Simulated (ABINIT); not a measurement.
MoS2 (P6_3/mmc), treated twice.

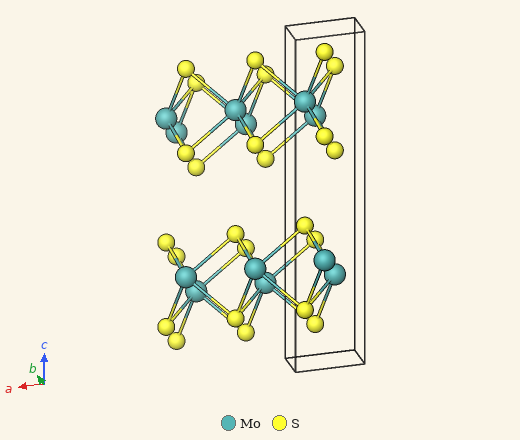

The structure (molybdenum teal, sulfur yellow). 3×2×1 cells are drawn.

The database entry behind the starting cell differs from later determinations by our own check (about 0.3 % long), so it need not match the best structure at ambient conditions.

```cif
data_structure
_symmetry_space_group_name_H-M 'P 1'
_symmetry_Int_Tables_number 1
_cell_length_a 3.1690
_cell_length_b 3.1690
_cell_length_c 12.3240
_cell_angle_alpha 90.000
_cell_angle_beta 90.000
_cell_angle_gamma 120.000
_cell_volume 107.18
loop_
_atom_site_label
_atom_site_type_symbol
_atom_site_fract_x
_atom_site_fract_y
_atom_site_fract_z
_atom_site_occupancy
Mo1 Mo 0.33333 0.66667 0.25000 1
Mo2 Mo 0.66667 0.33333 0.75000 1
S3 S 0.33333 0.66667 0.62300 1
S4 S 0.66667 0.33333 0.12300 1
S5 S 0.33333 0.66667 0.87700 1
S6 S 0.66667 0.33333 0.37700 1
```

The cell and positions come from the Crystallography Open Database and are kept as given unless a step says otherwise.

The first (ABINIT, G0W0 on PBE, norm-conserving files, 6×6×1 mesh, 156 bands, screening to 130.6 eV, Godby-Needs plasmon pole) moved the gap on the mesh from 0.89 eV to 1.19 eV.

What gap does the second give (ABINIT, evGW on PBE, norm-conserving files, 6×6×1 mesh, 156 bands, screening to 130.6 eV, Godby-Needs plasmon pole, carried to self-consistency)?

1.29 eV, that is +0.10 eV from the first. Updating W too weakens the screening and widens the gap further.

The 6×6×1 mesh is coarse for this cell, which bears on the long-range parts of exchange and screening.

In the updated screening the q = 0 part is built from Kohn-Sham bands under a rigid shift, the other q from the quasiparticle levels.

Measured cost of this study's runs, whether or not they are used above (ABINIT, PBE, MoS2, 6 atoms, cutoff 36 Ha), all on 8 MPI ranks of Intel Xeon Platinum 8488C (Sapphire Rapids), shared host:

| run | k-mesh | bands | screening cutoff | frequencies | runs | wall time |
| --- | --- | --- | --- | --- | --- | --- |
| SCF | 6×6×2 | – | – | – | 1 | 28 s |
| states at fixed density | 6×6×1 | 170 | – | – | 1 | 59 s |
| screening | 6×6×1 | 156 | 4.8 Ha | plasmon pole | 1 | 67 s |
| G0W0 self-energy | 6×6×1 | 156 | 4.8 Ha | plasmon pole | 1 | 20 s |
| screening, one cycle | 6×6×1 | 156 | 4.8 Ha | plasmon pole | 4 | 26 to 44 s each |
| evGW self-energy, one cycle | 6×6×1 | 156 | 4.8 Ha | plasmon pole | 2 | 4.9 min each |

Each time is that of one step. Some steps read the files of earlier runs, which need not all be listed here.

[Paths, hosts, dates, memory and timing lines, banners, echoed tables and standing remarks are left out of the program output.]

[Logs are printed without paths, hosts, clocks, repeated set-up lines and the standing remarks that a program may print on its own settings, such as how far it seeks lower states.]

[Runs of the session that timed out or met a known fault of the program may be left out.]

[Hosts, paths, dates, database ids (printed as entryN), source tags and the programs' standing remarks are cut or masked in the printed files.]

[G0W0 gaps are taken among the corrected bands and points alone; a level outside them can change the order at an edge.]

[Where the unnamed code stands beside ABINIT at settings called matched, ABINIT's density can come from a denser mesh and the files from another edition; pairs whose starting gaps differed by over 0.03 eV were left out, so agreement reads better than it is.]
